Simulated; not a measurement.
**C₁₂H: geometry relaxation (part 1 of 4)**

The run: geometry relaxation of C₁₂H (slab, 13 atoms in the cell). Method and program: DFT PBEsol, scalar-relativistic, plane waves, PAW, spin-polarised.

The structure derives from an entry of the Crystallography Open Database. The input holds or restrains some coordinates. Forces given for the steps count only the free coordinates. It belongs to a series of runs on one base structure; here: H put at a top C site.

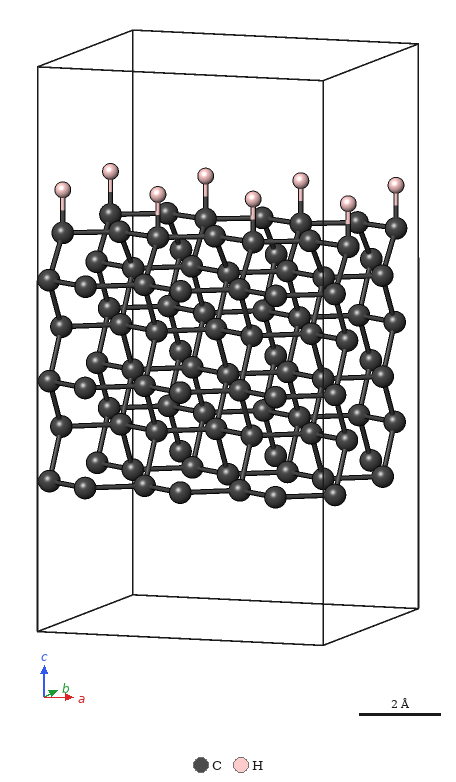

Figure 1. The starting structure (ball-and-stick view of the 3 × 2 repeat of the cell, with the vacuum cut short, seen slightly off an axis). An atom can appear more than once, as a periodic image.

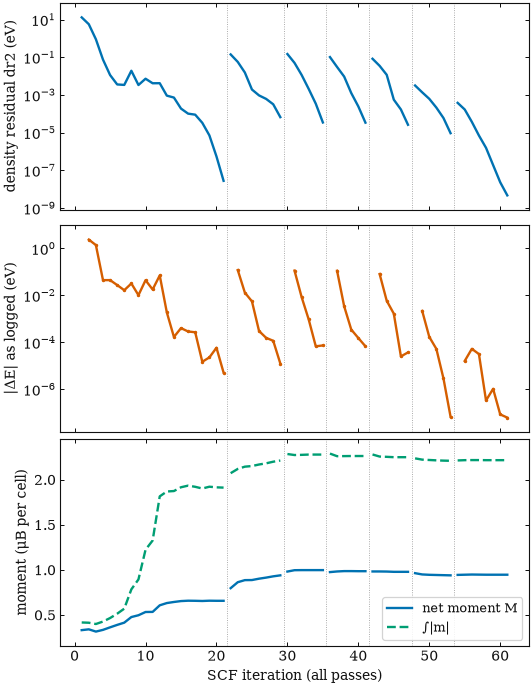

Figure 2. Convergence of the self-consistent field: density residual dr2, size of the energy change and magnetic moment against the SCF iteration. The dotted lines part the SCF passes of the relaxation: geometry steps, rejected trials and re-solves on a re-selected basis. The 7 passes take 6 to 21 iterations each, 61 in all. The net moment goes from 0.3 to 0.9 μB per cell.

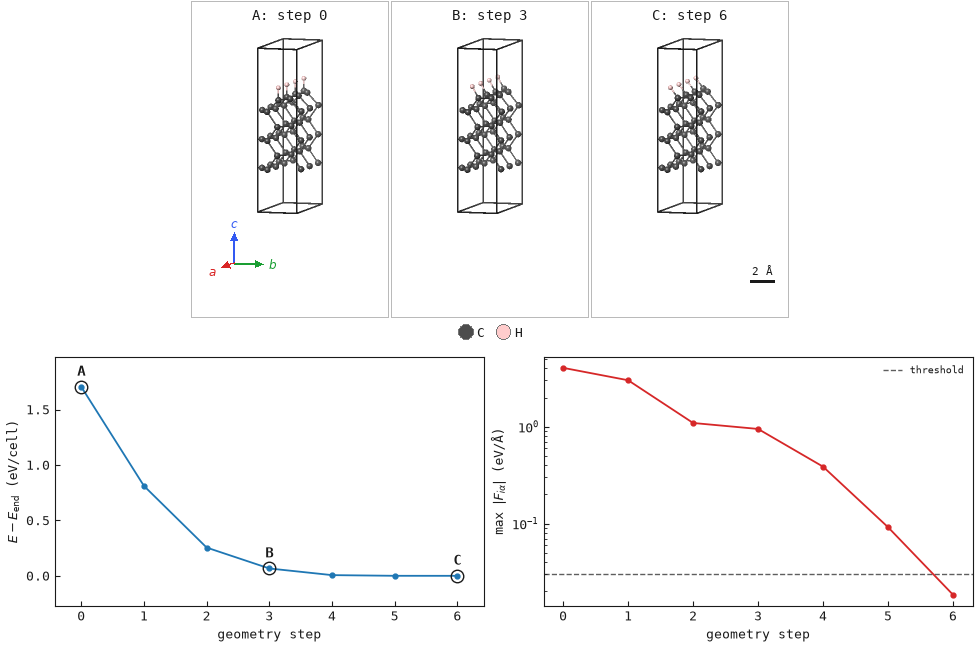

Figure 3. Frames of the restrained relaxation (ball-and-stick view of the 3 × 1 repeat of the cell, with the vacuum cut short, seen slightly off an axis) above the curves, on which the letters mark them (the first geometry is step 0 here and step 1 in the log).

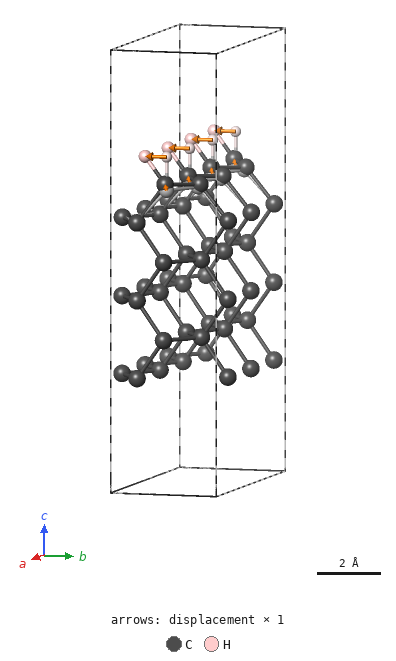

Figure 4. Start (faint) and end (solid) with the displacements as orange arrows, at true length (ball-and-stick view of the 3 × 1 repeat of the cell, with the vacuum cut short, seen slightly off an axis). After 6 geometry steps the energy has fallen by 1.706 eV per cell of the calculation. The largest force component goes from 4.1 to 0.018 eV/Å. H13 moves most: 0.72 Å. By element the largest moves are H 0.72 Å, C 0.20 Å. The cell stays as it was. Distances before and after: C10–C11 1.473 → 1.591 Å, C11–C12 1.428 → 1.484 Å, C7–C10 1.588 → 1.539 Å, C9–C10 1.500 → 1.530 Å. Among the angles that change: C10–C11–H13 135.7° → 106.3°, C12–C11–H13 90.0° → 112.3°, C7–C10–C11 100.0° → 107.9°. (Atoms are counted from 1 in the order of the input.)

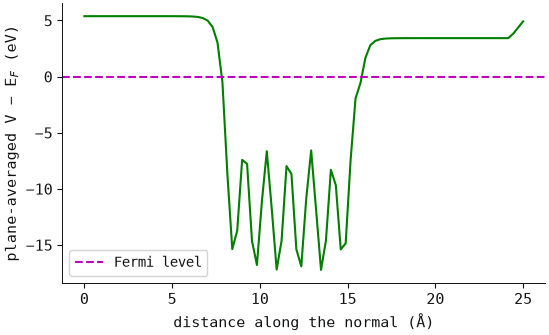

Figure 5. Plane average of the electrostatic potential energy of an electron across the cell, from the Fermi level. The vacuum level lies 3.42 eV above the Fermi level on the upper side and 5.38 eV on the lower.

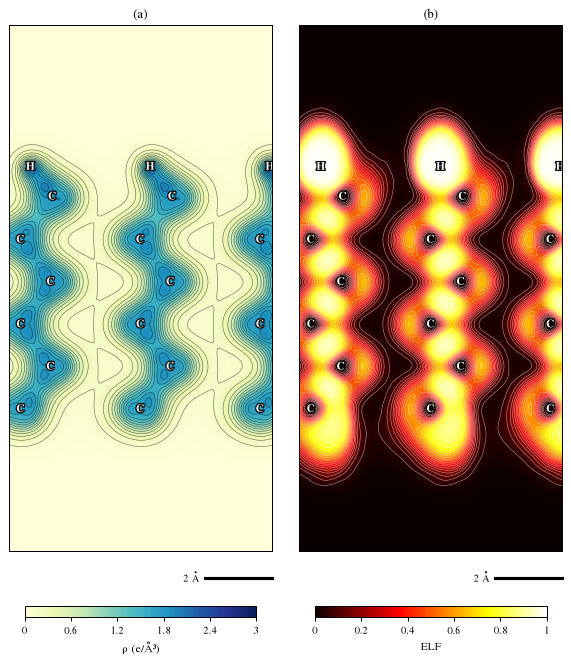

Figure 6. (a) valence electron density; (b) ELF on the (100) plane of the calculation cell, a cut from vacuum to vacuum. The section cuts through C and H sites. The density dies away to nearly zero in the vacuum. In a PAW calculation such maps are meaningful between the atoms, not at the nuclei.

The input and output of the run follow.

Input
```yaml
crystal:
  lattice:
    - [2.5129226041, 0.0, 0.0]
    - [0.0, 3.5538092279, 0.0]
    - [0.0, 0.0, 25.2823065103]
  atoms:
    - { symbol: C, position: [0.5, 0.0, 0.3362035025] }
    - { symbol: C, position: [0.0, 0.25, 0.3362035025] }
    - { symbol: C, position: [0.0, 0.5, 0.3859007602] }
    - { symbol: C, position: [0.5, 0.75, 0.3859007602] }
    - { symbol: C, position: [0.5, 0.0, 0.4355980179] }
    - { symbol: C, position: [0.0, 0.25, 0.4355980179] }
    - { symbol: C, position: [0.0, 0.5012213665, 0.4850750696] }
    - { symbol: C, position: [0.5, 0.7487786335, 0.4850750696] }
    - { symbol: C, position: [0.5, 0.0097937655, 0.5360759097] }
    - { symbol: C, position: [0.0, 0.2402062345, 0.5360759097] }
    - { symbol: C, position: [0.0, 0.5296167306, 0.5777788141] }
    - { symbol: C, position: [0.5, 0.7203832694, 0.5777788141] }
    - { symbol: H, position: [0.0, 0.5296167306, 0.6204964356], spin: 1.0 }
basis:
  ecutwfc: 420
kpoints:
  mp_grid: { grid: [11, 8, 1] }
hamiltonian:
  xc: pbesol
scf:
  occupations: { method: gaussian, width: 0.05 }
output:
  forces: true
  eigenvalues: true
  populations: true
  write_density: true
  write_potential: true
  elf: true
  volumetric_format: npy
magnetization:
  spin_polarized: true
relax:
  adjacent_minimum: "off"
  f_tol: 0.03
  max_steps: 70
  constraints: [{ sites: [0, 1, 2, 3, 4, 5] }]
efield:
  axis: 3
  dipole_correction: true
  ramp_width: 0.04
```

Run as:
```bash
dft run input.yaml --threads 1 --pin off --max-ram 2560MiB --backend cpu --events-out ev --progress --plain --runs-dir out
```

The program's output
```
Engine: dft, x86_64-unknown-linux-gnu
Pseudopotentials: kind: paw
Pseudopotential: C, paw, valence charge 4, recommended cutoff 420 eV (normal), C.paw
Pseudopotential: H, paw, valence charge 1, recommended cutoff 420 eV (normal), H.paw
Functional definition: PBEsol
  exchange = pbesol_x
  correlation = pbesol_c
Crystal: 13 atoms, lattice volume = 225.782 Å³
Basis set: ecut = 420 eV, 4403 PW (Γ), exchange–correlation on 36×48×360 points (8 copies of the dense FFT grid, shifted against one another)
Bands: 38, of which v1, the nominal top of the filled ones, is band 25 counted from 1 (24 counted from 0)
Symmetry: 2 space group operations
k-points: 30 of 88 (time reversal used)
Non-local potential: C, projectors of the file, l = 0: 2, l = 1: 2, l = 2: 1
Non-local potential: H, projectors of the file, l = 0: 2, l = 1: 1
PAW form: soft (Blöchl's): semilocal exchange-correlation on the pseudo side does not see the compensation charge
PAW frozen core: C, regenerated for the run's functional, and the local potential with it (the file was generated under x = pbe(κ = 0.804, μ = 0.2195149727645171), c = pbe(β = 0.06672455060314922))
PAW one-centre angular grid: C, 110 points (default); XC on 64 Gauss nodes
PAW one-centre angular grid: H, 110 points (default); XC on 64 Gauss nodes
Initial density: superposition of atomic densities (neutral atoms: chi_scale 0, normalization atom)
Starting moments: Σ|m| = 1 μB on 1 of 13 sites
Initial wavefunctions: pseudopotential atomic-orbital guess
Functional: x = pbesol(κ = 0.804, μ = 0.12345679012345678), c = pbesol(β = 0.046)
```

The PBEsol relaxation behind this (13 atoms in its input) needed 7.8 min of wall time on one thread of Intel Xeon Platinum 8259CL (Skylake/Cascade Lake), with a peak memory of 0.77 GiB. The host was shared, so the time is rough. The program was a development build.
